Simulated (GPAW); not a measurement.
# The O K edge of SrNbO₃ beside the emission into the same level

SrNbO₃, cubic, space group Pm3̄m (No. 221); a = 4.070 Å. Nearest to the absorbing atom are two Nb at 2.03 Å. The O K edge was computed with LDA in GPAW, from dipole transitions into the empty bands. The core level stays filled, so the final states are those of the ground state. The lines are broadened by a Gaussian of 0.9 eV full width that widens to 3.5 eV at 25 eV.

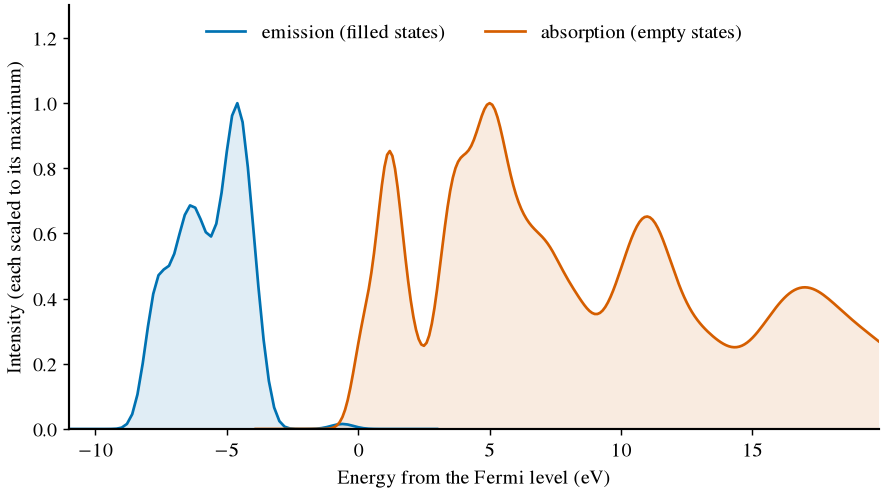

The emission is strongest 4.6 eV below the Fermi level, the absorption 5.0 eV above it. There is no gap on the mesh used, so the filled and empty parts meet. Both parts show the p character at the O atom: emission that of the filled bands, absorption that of the empty ones. Such bands belong to the neighbours as well. The missing core hole would change the absorption, in the first few eV most of all. The cell is a computed one, so distances may differ a little from measured ones.

Wall times of the underlying runs (GPAW, LDA, SrNbO3, 5 atoms, cutoff 500 eV), all on 4 MPI ranks of Arm Neoverse V1, shared host:

| run | k-mesh | spectrum's k-mesh | empty bands | wall time |
| --- | --- | --- | --- | --- |
| SCF | 6×6×6 | – | – | 14 s |
| core-level spectrum | 8×8×8 | 8×8×8 | 48 | 58 s |
